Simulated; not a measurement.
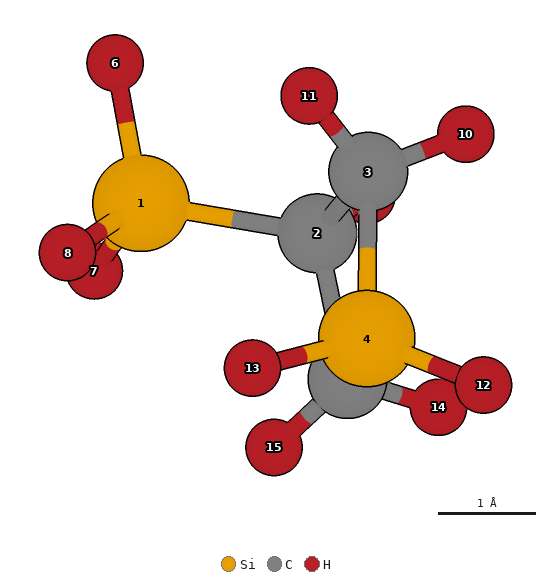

Fig. 1: The structure as given in the input (ball-and-stick view, seen at a tilt; atoms are numbered from 1 in the order of the input). Bond lengths as drawn: C–C 1.57 Å, C–H 1.09 to 1.10 Å, C–Si 1.88 Å and H–Si 1.49 Å.

## Molecular dynamics of C3H10Si2 (part 1 of 2)

System: C3H10Si2, SMILES [SiH3]C1C[SiH2]C1.
Method: RKS BLYP-d3bj/def2-SVP.

The geometry comes from this level: PBE0-D4/def2-TZVP. Figures and captions count atoms from 1; the log counts them from 0 in places.

**Log**
```
Functional definition: BLYP
  name "BLYP"
  cite "Becke, Phys. Rev. A 38, 3098 (1988) doi:10.1103/PhysRevA.38.3098"
  cite "Lee, Yang & Parr, Phys. Rev. B 37, 785 (1988) doi:10.1103/PhysRevB.37.785"
  parameter beta = 0.0042
  parameter a = 0.04918
  parameter b = 0.132
  parameter c = 0.2533
  parameter d = 0.349
  exchange = b88_x(beta = beta)
  correlation = lyp_c(a = a, b = b, c = c, d = d)
1446 factors; their error is unknown
mean field evaluation 1: about -19004.4416 eV, gradient 7.2e1 eV
mean field evaluation 2: about -18962.6333 eV, gradient 1.4e2 eV
mean field evaluation 4: about -19018.3115 eV, gradient 8.0e0 eV
mean field evaluation 8: about -19018.4739 eV, gradient 3.0e-1 eV
mean field evaluation 16: about -19018.3707 eV, gradient 2.4e-3 eV
mean field -19018.37065280 eV, -698.9122303758 hartree, gradient 5.3e-5 eV, S^2 0.000000; 0 other end points of the search recorded, 0 dependent functions left out
the calculation of the forces begins
reference -19018.37104081 eV, -698.9122446348 hartree; 28, 28 occupied and 100, 100 virtual orbitals, 1446 factors
md step     0: t =     0.00 fs  T =   700.0 K  F+E_penalty+E_count = -19019.22611297 eV  E_kin = 1.176266 eV  conserved = -19018.04984698 eV  (29 SCF iters)
these checks for a lower state are left out or cut short: starts, cluster_reference, orbital_swaps, neighbouring_geometries, increment
1446 factors; their error is unknown
mean field -19018.19040343 eV, -698.9056063336 hartree, gradient 1.9e-5 eV, S^2 0.000000; 0 other end points of the search recorded, 0 dependent functions left out
the calculation of the forces begins
reference -19018.19079008 eV, -698.9056205428 hartree; 28, 28 occupied and 100, 100 virtual orbitals, 1446 factors
md step     1: t =     2.00 fs  T =   604.2 K  F+E_penalty+E_count = -19019.04387370 eV  E_kin = 1.015240 eV  conserved = -19018.02863341 eV  (29 SCF iters, 5 dispersion substeps)
[... from here on the SCF iterations and repeated set-up lines of each step are left out, up to the last step ...]
md step     2: t =     4.00 fs  T =   407.1 K  F+E_penalty+E_count = -19018.68819401 eV  E_kin = 0.684105 eV  conserved = -19018.00408861 eV  (29 SCF iters, 5 dispersion substeps)
md step     3: t =     6.00 fs  T =   290.2 K  F+E_penalty+E_count = -19018.51030663 eV  E_kin = 0.487623 eV  conserved = -19018.02268317 eV  (29 SCF iters, 5 dispersion substeps)
md step     4: t =     8.00 fs  T =   174.8 K  F+E_penalty+E_count = -19018.29699456 eV  E_kin = 0.293722 eV  conserved = -19018.00327302 eV  (30 SCF iters, 5 dispersion substeps)
md step     5: t =    10.00 fs  T =   185.7 K  F+E_penalty+E_count = -19018.32269760 eV  E_kin = 0.312032 eV  conserved = -19018.01066594 eV  (31 SCF iters, 5 dispersion substeps)
md step     6: t =    12.00 fs  T =   288.6 K  F+E_penalty+E_count = -19018.51328686 eV  E_kin = 0.484940 eV  conserved = -19018.02834657 eV  (31 SCF iters, 5 dispersion substeps)
md step     7: t =    14.00 fs  T =   341.1 K  F+E_penalty+E_count = -19018.58349788 eV  E_kin = 0.573150 eV  conserved = -19018.01034830 eV  (30 SCF iters, 5 dispersion substeps)
md step     8: t =    16.00 fs  T =   439.3 K  F+E_penalty+E_count = -19018.76078838 eV  E_kin = 0.738175 eV  conserved = -19018.02261309 eV  (29 SCF iters, 5 dispersion substeps)
md step     9: t =    18.00 fs  T =   489.6 K  F+E_penalty+E_count = -19018.86105668 eV  E_kin = 0.822666 eV  conserved = -19018.03839062 eV  (29 SCF iters, 5 dispersion substeps)
md step    10: t =    20.00 fs  T =   444.3 K  F+E_penalty+E_count = -19018.75048513 eV  E_kin = 0.746613 eV  conserved = -19018.00387195 eV  (29 SCF iters, 5 dispersion substeps)
md step    11: t =    22.00 fs  T =   425.5 K  F+E_penalty+E_count = -19018.75041947 eV  E_kin = 0.715005 eV  conserved = -19018.03541473 eV  (29 SCF iters, 5 dispersion substeps)
md step    12: t =    24.00 fs  T =   326.4 K  F+E_penalty+E_count = -19018.55997906 eV  E_kin = 0.548502 eV  conserved = -19018.01147729 eV  (29 SCF iters, 5 dispersion substeps)
md step    13: t =    26.00 fs  T =   264.6 K  F+E_penalty+E_count = -19018.45096017 eV  E_kin = 0.444658 eV  conserved = -19018.00630235 eV  (30 SCF iters, 5 dispersion substeps)
md step    14: t =    28.00 fs  T =   273.9 K  F+E_penalty+E_count = -19018.48986218 eV  E_kin = 0.460300 eV  conserved = -19018.02956266 eV  (31 SCF iters, 5 dispersion substeps)
md step    15: t =    30.00 fs  T =   269.5 K  F+E_penalty+E_count = -19018.44894310 eV  E_kin = 0.452918 eV  conserved = -19017.99602487 eV  (31 SCF iters, 5 dispersion substeps)
md step    16: t =    32.00 fs  T =   366.2 K  F+E_penalty+E_count = -19018.64265663 eV  E_kin = 0.615281 eV  conserved = -19018.02737600 eV  (30 SCF iters, 5 dispersion substeps)
md step    17: t =    34.00 fs  T =   440.6 K  F+E_penalty+E_count = -19018.76530806 eV  E_kin = 0.740358 eV  conserved = -19018.02495016 eV  (29 SCF iters, 5 dispersion substeps)
md step    18: t =    36.00 fs  T =   465.6 K  F+E_penalty+E_count = -19018.79831792 eV  E_kin = 0.782447 eV  conserved = -19018.01587111 eV  (29 SCF iters, 5 dispersion substeps)
md step    19: t =    38.00 fs  T =   486.9 K  F+E_penalty+E_count = -19018.85294326 eV  E_kin = 0.818169 eV  conserved = -19018.03477425 eV  (31 SCF iters, 5 dispersion substeps)
md step    20: t =    40.00 fs  T =   415.0 K  F+E_penalty+E_count = -19018.71348276 eV  E_kin = 0.697314 eV  conserved = -19018.01616904 eV  (29 SCF iters, 5 dispersion substeps)
md step    21: t =    42.00 fs  T =   346.8 K  F+E_penalty+E_count = -19018.60198798 eV  E_kin = 0.582781 eV  conserved = -19018.01920649 eV  (29 SCF iters, 5 dispersion substeps)
md step    22: t =    44.00 fs  T =   298.3 K  F+E_penalty+E_count = -19018.52468018 eV  E_kin = 0.501230 eV  conserved = -19018.02345037 eV  (29 SCF iters, 5 dispersion substeps)
md step    23: t =    46.00 fs  T =   240.4 K  F+E_penalty+E_count = -19018.40827396 eV  E_kin = 0.404044 eV  conserved = -19018.00423014 eV  (31 SCF iters, 5 dispersion substeps)
md step    24: t =    48.00 fs  T =   293.6 K  F+E_penalty+E_count = -19018.50784412 eV  E_kin = 0.493349 eV  conserved = -19018.01449546 eV  (30 SCF iters, 5 dispersion substeps)
md step    25: t =    50.00 fs  T =   374.4 K  F+E_penalty+E_count = -19018.66482556 eV  E_kin = 0.629078 eV  conserved = -19018.03574779 eV  (29 SCF iters, 5 dispersion substeps)
md step    26: t =    52.00 fs  T =   377.2 K  F+E_penalty+E_count = -19018.64511138 eV  E_kin = 0.633894 eV  conserved = -19018.01121746 eV  (29 SCF iters, 5 dispersion substeps)
md step    27: t =    54.00 fs  T =   391.2 K  F+E_penalty+E_count = -19018.68306691 eV  E_kin = 0.657408 eV  conserved = -19018.02565918 eV  (30 SCF iters, 5 dispersion substeps)
md step    28: t =    56.00 fs  T =   371.5 K  F+E_penalty+E_count = -19018.63916411 eV  E_kin = 0.624287 eV  conserved = -19018.01487668 eV  (30 SCF iters, 5 dispersion substeps)
md step    29: t =    58.00 fs  T =   369.7 K  F+E_penalty+E_count = -19018.63410847 eV  E_kin = 0.621262 eV  conserved = -19018.01284636 eV  (30 SCF iters, 5 dispersion substeps)
these checks for a lower state are left out or cut short: starts, cluster_reference, orbital_swaps, neighbouring_geometries, increment
1446 factors; their error is unknown
mean field -19017.84845467 eV, -698.8930399483 hartree, gradient 2.3e-5 eV, S^2 0.000000; 0 other end points of the search recorded, 0 dependent functions left out
the calculation of the forces begins
reference -19017.84884289 eV, -698.8930542153 hartree; 28, 28 occupied and 100, 100 virtual orbitals, 1446 factors
1446 factors; their error is unknown
mean field evaluation 256: about -18966.1510 eV, gradient 1.3e2 eV
mean field -19017.84845467 eV, -698.8930399483 hartree, gradient 2.7e-5 eV, S^2 0.000000; 1 other end points of the search recorded, 0 dependent functions left out
the calculation of the forces begins
reference -19017.84884289 eV, -698.8930542153 hartree; 28, 28 occupied and 100, 100 virtual orbitals, 1446 factors
md step    30: t =    60.00 fs  T =   375.6 K  F+E_penalty+E_count = -19018.66702593 eV  E_kin = 0.631100 eV  conserved = -19018.03592607 eV  (30 SCF iters, 5 dispersion substeps)
```

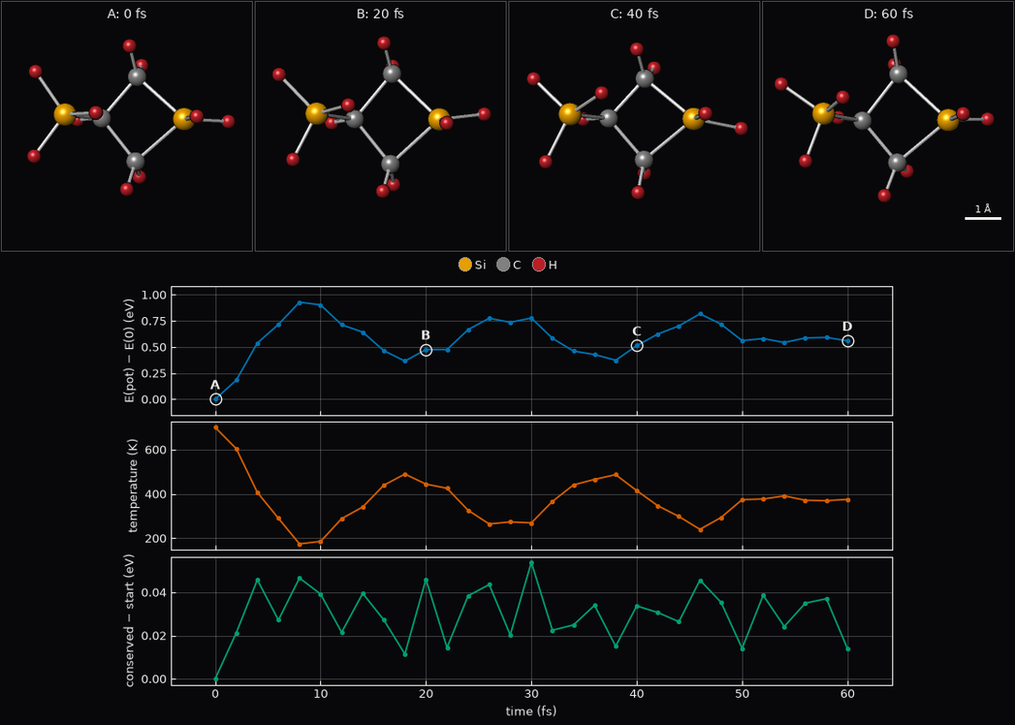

Fig. 2: Frames of the molecular dynamics (ball-and-stick, seen at a tilt) above the curves, on which the letters mark them. The trajectory kept here has 31 frames over 60 fs. The temperature starts at 700 K, ranges from 175 to 700 K and averages 368 K over the second half. The potential energy ends 0.559 eV above its first value. The conserved quantity stays within 0.054 eV. After an unweighted best fit of the last frame on the first, the root-mean-square displacement is 0.27 Å, and H8 has moved furthest (0.58 Å).

```
Total energy: -19018.66741415 eV, -698.9231361544 hartree
Atom 0 at    -1.231367     1.432536     0.658324 Å, force    -1.506127     0.138058    -0.072804 eV/Å
Atom 1 at     0.076536     0.614839    -0.397011 Å, force     1.763492     0.010989     1.279845 eV/Å
Atom 2 at     1.370176     0.038833     0.535950 Å, force    -1.649348    -0.463513    -0.416761 eV/Å
Atom 3 at     0.610837    -1.765653     0.043240 Å, force     0.809106     1.663736     0.052018 eV/Å
Atom 4 at    -0.285054    -0.629106    -1.260525 Å, force    -0.513338    -0.239723     0.374948 eV/Å
Atom 5 at    -0.963544     2.833779     1.074847 Å, force     0.443059     0.234182    -0.107619 eV/Å
Atom 6 at    -2.536253     1.471599    -0.102377 Å, force     0.093305     0.110004    -0.204063 eV/Å
Atom 7 at    -1.698226     0.787203     1.908868 Å, force     0.318147    -0.513607     0.352735 eV/Å
Atom 8 at     0.521448     1.458576    -0.943449 Å, force    -0.138291     0.235798    -0.574991 eV/Å
Atom 9 at     2.269974     0.423325     0.022195 Å, force     0.260553    -0.545314     0.025873 eV/Å
Atom 10 at     1.458830     0.315765     1.631630 Å, force    -0.412360    -0.047962    -0.768068 eV/Å
Atom 11 at     1.695117    -2.630089    -0.506002 Å, force    -0.160998    -0.447783    -0.105729 eV/Å
Atom 12 at    -0.160957    -2.392690     1.149552 Å, force    -0.103956    -0.149038     0.073633 eV/Å
Atom 13 at     0.405008    -0.757758    -2.112491 Å, force     0.025164     0.359811    -0.349597 eV/Å
Atom 14 at    -1.348892    -0.637360    -1.655668 Å, force     0.771592    -0.345638     0.440579 eV/Å
Dipole moment:     0.201917    -0.111373    -0.156182 e Å
```

Run time: the run behind this (15 atoms in its input) took 36 s of wall time on 4 threads of Intel Xeon Platinum 8488C. Launch command: `dft run in.yaml --threads 4 --pin off --events-out ev --progress --plain --max-ram 10444MiB`. The host was shared, so the time is rough. The program was a development build.
